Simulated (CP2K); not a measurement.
**AsF3 (arsenic trifluoride) at revPBE-D3(BJ)/TZV2P-MOLOPT-PBE-GTH (core potential)**

Aim: the vertical singlet–triplet gap of AsF3 (arsenic trifluoride) at revPBE-D3(BJ)/TZV2P-MOLOPT-PBE-GTH (core potential), from 2 runs. 

Program for the calculation: CP2K 2026.2.

4 further runs of the same task are left out: 2 that didn't finish, 2 set aside as unsound or not needed.

**Experimental background.**

From NIST CCCBDB, for the gas: dipole moment 2.59 D.

The results are compared with them further down.

**1. The system as given**

AsF3: 4 atoms, total charge 0, spin state singlet. As SMILES, `F[As](F)F`. The shape is that of a PBE0-D4/def2-TZVP optimisation.

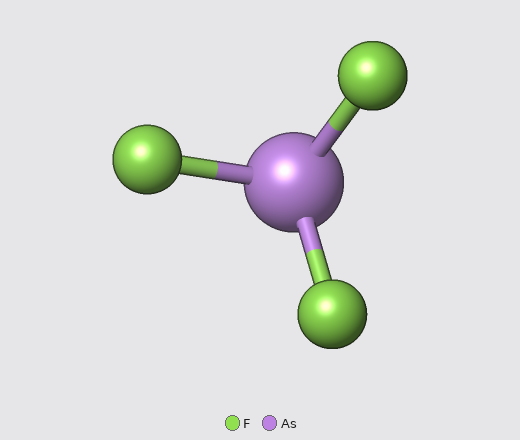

The structure, seen from a chosen angle (fluorine green, arsenic purple).

**2. The energy at revPBE-D3(BJ)/TZV2P-MOLOPT-PBE-GTH (core potential)**

molecule.inp reads:

```
&FORCE_EVAL
    METHOD QUICKSTEP
    &DFT
        BASIS_SET_FILE_NAME BASIS_MOLOPT_UZH
        POTENTIAL_FILE_NAME POTENTIAL_UZH
        CHARGE 0
        MULTIPLICITY 1
        &QS
            METHOD GPW
            EPS_DEFAULT 1.0E-10
        &END QS
        &MGRID
            CUTOFF 400
            REL_CUTOFF 50
            NGRIDS 4
        &END MGRID
        &POISSON
            PERIODIC NONE
            POISSON_SOLVER MULTIPOLE
        &END POISSON
        &SCF
            SCF_GUESS ATOMIC
            EPS_SCF 1.0E-06
            MAX_SCF 100
            ADDED_MOS 5
            &DIAGONALIZATION
                ALGORITHM STANDARD
            &END DIAGONALIZATION
            &MIXING
                METHOD BROYDEN_MIXING
                ALPHA 0.4
                NBUFFER 8
            &END MIXING
        &END SCF
        &XC
            &XC_FUNCTIONAL
                &PBE
                    PARAMETRIZATION REVPBE
                &END PBE
            &END XC_FUNCTIONAL
            &VDW_POTENTIAL
                POTENTIAL_TYPE PAIR_POTENTIAL
                &PAIR_POTENTIAL
                    TYPE DFTD3(BJ)
                    PARAMETER_FILE_NAME dftd3.dat
                    REFERENCE_FUNCTIONAL revPBE
                    R_CUTOFF 15
                &END PAIR_POTENTIAL
            &END VDW_POTENTIAL
        &END XC
        &PRINT
            &MOMENTS
                PERIODIC F
                REFERENCE COM
                MAX_MOMENT 1
            &END MOMENTS
            &MO ON
                ENERGIES T
                OCCUPATION_NUMBERS T
                NDIGITS 6
                &EACH
                    QS_SCF 0
                &END EACH
                ADD_LAST NUMERIC
            &END MO
            &HIRSHFELD OFF
            &END HIRSHFELD
        &END PRINT
    &END DFT
    &SUBSYS
        &CELL
            ABC [angstrom] 8.7 8.8 9.5
            PERIODIC NONE
        &END CELL
        &COORD
            F     -0.445870     0.395590     1.362650
            As    -0.461950    -0.457240    -0.125630
            F      1.203970    -0.865930    -0.112740
            F     -0.296160     0.927580    -1.124280
        &END COORD
        &TOPOLOGY
            &CENTER_COORDINATES
            &END CENTER_COORDINATES
        &END TOPOLOGY
        &KIND F
            BASIS_SET TZV2P-MOLOPT-PBE-GTH-q7
            POTENTIAL GTH-PBE-q7
        &END KIND
        &KIND As
            BASIS_SET TZV2P-MOLOPT-PBE-GTH-q5
            POTENTIAL GTH-PBE-q5
        &END KIND
    &END SUBSYS
&END FORCE_EVAL

&GLOBAL
    PROJECT molecule
    RUN_TYPE ENERGY
    PRINT_LEVEL MEDIUM
&END GLOBAL
```

The run is started by

```
OMP_NUM_THREADS=1 cp2k.psmp -i molecule.inp > molecule.out 2>&1
```

Output:

```text
CP2K| version string:                                       CP2K version 2026.2
[...]
 GLOBAL| Method name                                                        CP2K
[...]
 GLOBAL| Run type                                                         ENERGY
[...]
 DFT| Spin restricted Kohn-Sham (RKS) calculation                            RKS
 DFT| Multiplicity                                                             1
[...]
 DFT| Charge                                                                   0
[...]
 FUNCTIONAL| PBE:
[...]
 QS| Method:                                                                 GPW
[...]
 QS| Density cutoff [a.u.]:                                                200.0
[...]
 QS| Relative density cutoff [a.u.]:                                        25.0
[...]
                             - Atoms:                                          4
[...]
                             - Spherical basis functions:                    116
[...]
 Number of electrons:                                                         26
[...]
     1 NoMix/Diag. 0.40E+00    0.7     0.92255078       -79.1175549444 -7.91E+01
[...]
    16 Broy./Diag. 0.40E+00    0.8     0.00000089       -79.1762172360  1.16E-05
  *** SCF run converged in    16 steps ***
[...]
  Overlap energy of the core charge distribution:               0.00000027870578
  Self energy of the core charge distribution:               -206.60699886234013
  Core Hamiltonian energy:                                     57.55684425340372
  Hartree energy:                                              85.55406508329961
  Exchange-correlation energy:                                -15.67551494510138
  Dispersion energy:                                           -0.00461304392911
  Total energy:                                               -79.17621723596150
[...]
                     Mulliken Population Analysis
 #  Atom  Element  Kind  Atomic population                           Net charge
       1     F        1          7.269578                             -0.269578
       2     As       2          4.191795                              0.808205
       3     F        1          7.269250                             -0.269250
       4     F        1          7.269376                             -0.269376
 # Total charge                             26.000000                  0.000000
[...]
  Dipole moment [Debye]
    X= -0.1689323E+01 Y= -0.1680586E+01 Z= -0.4658798E+00  Total=      2.4280080
 ENERGY| Total FORCE_EVAL ( QS ) energy [hartree]            -79.176217235961502
[...]
```

It took 13 s on 1 thread of Arm Neoverse V2, shared host; peak memory 1.1 GiB.

**3. The triplet**

calc.inp reads:

```
&GLOBAL
   PROJECT_NAME calc
   RUN_TYPE ENERGY
   PRINT_LEVEL MEDIUM
&END GLOBAL

&FORCE_EVAL
   METHOD QUICKSTEP
   &DFT
      BASIS_SET_FILE_NAME BASIS_MOLOPT_UZH
      POTENTIAL_FILE_NAME POTENTIAL_UZH
      MULTIPLICITY 3
      LSD T
      &QS
         METHOD GPW
         EPS_DEFAULT 1.0E-10
      &END QS
      &MGRID
         CUTOFF 400
         REL_CUTOFF 50
         NGRIDS 4
      &END MGRID
      &POISSON
         PERIODIC NONE
         POISSON_SOLVER MULTIPOLE
      &END POISSON
      &SCF
         SCF_GUESS ATOMIC
         EPS_SCF 1.0E-06
         MAX_SCF 40
         &OT
            MINIMIZER CG
            PRECONDITIONER FULL_SINGLE_INVERSE
            LINESEARCH 3PNT
         &END OT
         &OUTER_SCF
            EPS_SCF 1.0E-06
            MAX_SCF 10
         &END OUTER_SCF
      &END SCF
      &XC
         &XC_FUNCTIONAL
            &PBE
               PARAMETRIZATION REVPBE
            &END PBE
         &END XC_FUNCTIONAL
         &VDW_POTENTIAL
            POTENTIAL_TYPE PAIR_POTENTIAL
            &PAIR_POTENTIAL
               TYPE DFTD3(BJ)
               PARAMETER_FILE_NAME dftd3.dat
               REFERENCE_FUNCTIONAL revPBE
               R_CUTOFF 15
            &END PAIR_POTENTIAL
         &END VDW_POTENTIAL
      &END XC
      &PRINT
         &MOMENTS
            PERIODIC F
            REFERENCE COM
            MAX_MOMENT 1
         &END MOMENTS
         &MO_CUBES
            NLUMO 3
            NHOMO -1
            WRITE_CUBE F
         &END MO_CUBES
         &HIRSHFELD OFF
         &END HIRSHFELD
      &END PRINT
   &END DFT
   &SUBSYS
      &CELL
         ABC 8.7 8.8 9.5
         PERIODIC NONE
      &END CELL
      &COORD
         UNIT bohr
         F     -0.8425722     0.7475568     2.5750353
         As    -0.8729590    -0.8640584    -0.2374063
         F      2.2751736    -1.6363705    -0.2130477
         F     -0.5596613     1.7528722    -2.1245813
      &END COORD
      &TOPOLOGY
         &CENTER_COORDINATES
         &END CENTER_COORDINATES
      &END TOPOLOGY
      &KIND F
         BASIS_SET TZV2P-MOLOPT-PBE-GTH-q7
         POTENTIAL GTH-PBE-q7
      &END KIND
      &KIND As
         BASIS_SET TZV2P-MOLOPT-PBE-GTH-q5
         POTENTIAL GTH-PBE-q5
      &END KIND
   &END SUBSYS
&END FORCE_EVAL
```

The run is started by

```
OMP_NUM_THREADS=1 cp2k.psmp -i calc.inp > calc.out 2>&1
```

Output:

```text
CP2K| version string:                                       CP2K version 2026.2
[...]
 GLOBAL| Method name                                                        CP2K
[...]
 GLOBAL| Run type                                                         ENERGY
[...]
 DFT| Spin unrestricted (spin-polarized) Kohn-Sham calculation               UKS
 DFT| Multiplicity                                                             3
[...]
 DFT| Charge                                                                   0
[...]
 FUNCTIONAL| PBE:
[...]
 QS| Method:                                                                 GPW
[...]
 QS| Density cutoff [a.u.]:                                                200.0
[...]
 QS| Relative density cutoff [a.u.]:                                        25.0
[...]
                             - Atoms:                                          4
[...]
                             - Spherical basis functions:                    116
[...]
 Number of electrons:                                                         14
[...]
     1 OT CG       0.64E-01    1.1     0.06218564       -76.9403482271 -7.69E+01
[...]
    12 OT CG       0.14E+00    1.2     0.00000083       -78.9570449360 -3.74E-10
  *** SCF run converged in    12 steps ***
[...]
  Overlap energy of the core charge distribution:               0.00000027870569
  Self energy of the core charge distribution:               -206.60699886234013
  Core Hamiltonian energy:                                     57.58354501218484
  Hartree energy:                                              85.71362880424498
  Exchange-correlation energy:                                -15.64260712485032
  Dispersion energy:                                           -0.00461304392729
  Total energy:                                               -78.95704493598224
[...]
                     Mulliken Population Analysis
 #  Atom  Element  Kind  Atomic population (alpha,beta) Net charge  Spin moment
       1     F        1         3.665069     3.534555    -0.199625     0.130514
       2     As       2         3.006343     1.473814     0.519843     1.532529
       3     F        1         3.664308     3.495954    -0.160263     0.168354
       4     F        1         3.664279     3.495677    -0.159956     0.168603
 # Total charge and spin       14.000000    12.000000     0.000000     2.000000
[...]
  Dipole moment [Debye]
    X= -0.9064330E+00 Y= -0.1098023E+01 Z= -0.5999632E+00  Total=      1.5450666
[...]
 HOMO - LUMO gap [eV] :    2.070924
 ENERGY| Total FORCE_EVAL ( QS ) energy [hartree]            -78.957044935982239
[...]
```

Wall time 3.9 min (1 thread of Arm Neoverse V2, shared host); peak memory 0.79 GiB.

**4. Results**

Level: revPBE-D3(BJ)/TZV2P-MOLOPT-PBE-GTH (core potential).

| quantity | value |
| --- | --- |
| singlet: total energy | -79.17622 Eh |
| singlet: dipole moment | 2.43 D |
| singlet: HOMO energy | -8.51 eV |
| singlet: LUMO energy | -1.79 eV |
| singlet: HOMO–LUMO gap | 6.72 eV |
| singlet: dispersion energy | -12.11 kJ/mol |
| triplet: total energy | -78.95704 Eh |
| triplet: dipole moment | 1.55 D |
| triplet: HOMO energy (highest over α and β) | -2.80 eV |
| triplet: dispersion energy | -12.11 kJ/mol |
| triplet: ⟨S²⟩ | 2.004 |
| vertical energy of the triplet above the singlet | 5.964 eV |

**Reading.** At this shape the triplet lies 5.96 eV (575 kJ/mol) above the singlet. At revPBE-D3(BJ)/TZV2P-MOLOPT-PBE-GTH: Experiment gives 2.59 D for the dipole moment (NIST CCCBDB), so the computed value is 0.16 D (6 %) too low.
